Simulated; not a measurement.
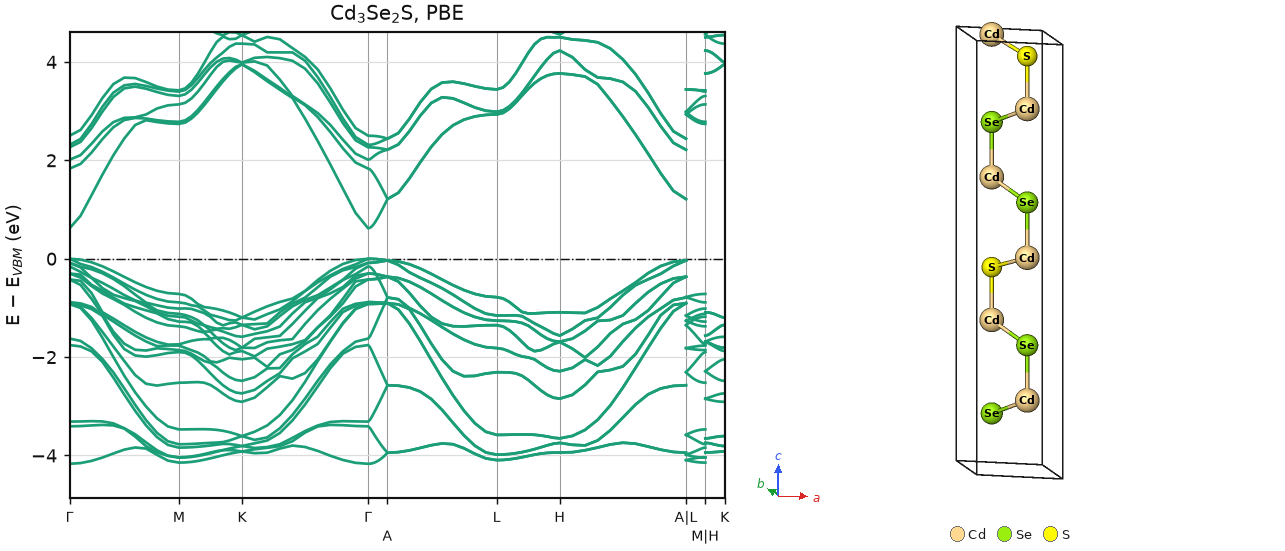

Band structure, beside the structure. Energies are counted from the top of the valence band.

Calculation on Cd$_{3}$Se$_{2}$S, space group P6_3mc, 12 atoms in the cell.

Method: DFT PBE, scalar-relativistic, plane waves, PAW, no spin polarisation, 6×6×2 k mesh, 420 eV cutoff.

Question: Metal, semiconductor or insulator, and what is the gap?

Answer: The material is gapped. The gap along this path is 0.62 eV and direct: both edges lie at Γ.

Question: How much do the top valence band and the lowest conduction band disperse along the path?

Answer: The top valence band spans 1.2 eV and the lowest conduction band 3.3 eV.

Question: How many bands meet at the valence-band top?

Answer: Two bands meet at the valence-band top at Γ: it is doubly degenerate (spin aside). The next level lies only 0.08 eV lower.

Question: What are the direct gaps at K, M and L?

Answer: The direct gaps are 5.15 eV at K, 3.46 eV at M and 3.72 eV at L.

The structure is an invented one, so it need not be a known or stable phase.

Time and hardware: the PBE single point behind this (12 atoms in its input) needed 5.8 min of wall time on one thread of Intel Xeon at 2.7 GHz, with a peak memory of 2.1 GiB. The host was shared with other jobs. The program was a development build.
